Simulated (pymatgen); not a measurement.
# GaSe: X-ray and neutron lines compared

GaSe, hexagonal, space group P6₃/mmc (No. 194), a = 3.742 Å and c = 15.919 Å. The two patterns below are simulations from the same structure, for X-rays of 0.7749 Å and neutrons of 2.0775 Å (without magnetic scattering). The axis d doesn’t depend on the wavelength, so lines of the same planes stand at the same place.

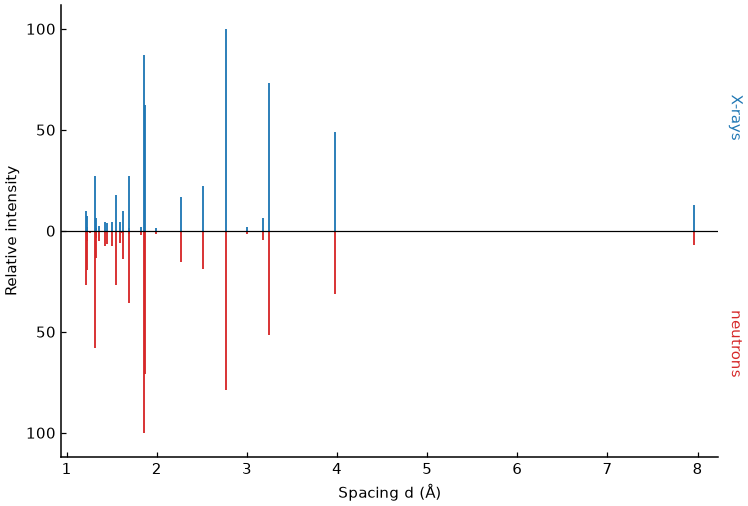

In the range that both cover, (103) (d = 2.766 Å) is the strongest line with X-rays and (107) (d = 1.861 Å) with neutrons. (207) goes from 27 % with X-rays to 58 % with neutrons. X-rays scatter from electrons, so Se with 34 of them outweighs Ga with 31, and the atoms' scattering falls off towards small d. Neutrons scatter from nuclei, without such a fall-off, and with scattering lengths that have nothing to do with the number of electrons: 8.0 fm for Se and 7.3 fm for Ga. The X-ray pattern was computed with B factors of 0.6 to 0.8 Å², the neutron pattern with B factors of 1.0 to 1.1 Å². Both patterns are scaled to their strongest line in the range shown; lines under about 1 % are missing.

What the underlying runs cost (pymatgen, GaSe), all on 1 thread of Arm Neoverse V2, shared host:

| run | wall time |
| --- | --- |
| X-ray powder pattern | 1.2 s |
| neutron powder pattern | 1.2 s |
